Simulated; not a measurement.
AlP (F-43m): refractive index against wavelength

The refractive index of AlP (F-43m) below the direct gap (3.35 eV on the mesh) is read from one computed spectrum, n = √(Re ε).

Cell: a, b, c = 3.854, 3.854, 3.854 Å (primitive vectors), 2 atoms.

Method: PBE, independent particles, k-mesh 8×8×8 with interpolation inside its cells, Gaussian parameter 0.1 eV.

Launch of the response step: `dft run input.yaml --threads 4 --pin off --max-ram 8192MiB --backend cpu --events-out ev --progress --plain --runs-dir out`. The run took 2 s, on 4 threads of Intel(R) Xeon(R) Platinum 8375C CPU @ 2.90GHz (Ice Lake), on a shared host.

```tsv
wavelength (nm)	photon energy E (eV)	n
1550	0.800	2.9863
1310	0.946	3.0013
1064	1.165	?
850	1.459	3.0779
700	1.771	3.1473
633	1.959	3.1994
532	2.331	3.3336
```

In the single-oscillator model n² − 1 = E₀E_d/(E₀² − E²), so 1/(n² − 1) = E₀/E_d − E²/(E₀E_d) is linear in E².

Working, on the rows shown:

| x = E² (eV²) | y = 1/(n² − 1) |
| --- | --- |
| 0.639837 | 0.126295 |
| 0.895757 | 0.124878 |
| 2.12762 | 0.118015 |
| 3.13716 | 0.11229 |
| 3.83641 | 0.10827 |
| 5.43137 | 0.0988837 |

Means: x̄ = 2.678, ȳ = 0.11477. Σ(x − x̄)(y − ȳ) = -0.0957, Σ(x − x̄)² = 16.77. Slope = -0.0957 / 16.77 = -0.005708; intercept = ȳ − slope · x̄ = 0.13006. Turned back into n, the line misses the rows shown by at most 0.0027.

**Question.** What does the fit predict for the withheld row, and how well does it do?

**Answer.** At x = 1.3578 the line gives y = 0.12231, that is 3.0292. The run gave 3.0291, so the interpolation is off by 0.00011, 0.0 % of the range in the table.

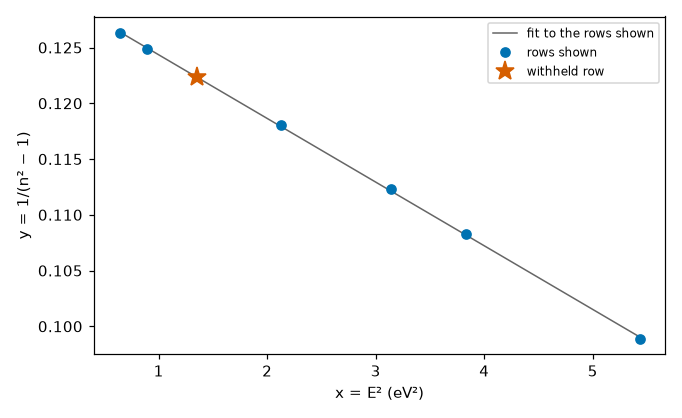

Refitted with all rows, the slope is -0.005708 and the intercept 0.13006. These give E₀ = √(intercept/−slope) = 4.77 eV and E_d = E₀/intercept = 36.7 eV; E₀ is 1.4 times the direct gap. The electronic limit at long wavelengths, without lattice vibrations, is n = √(1 + 1/intercept) = 2.948. The cell comes from an older database entry, whose edges can be off by a per cent or so. Excitons are left out and so are local fields; PBE gaps are as a rule too small.

[Logs are printed without paths, hosts, clocks, repeated set-up lines and the standing remarks that a program may print on its own settings, such as how far it seeks lower states.]
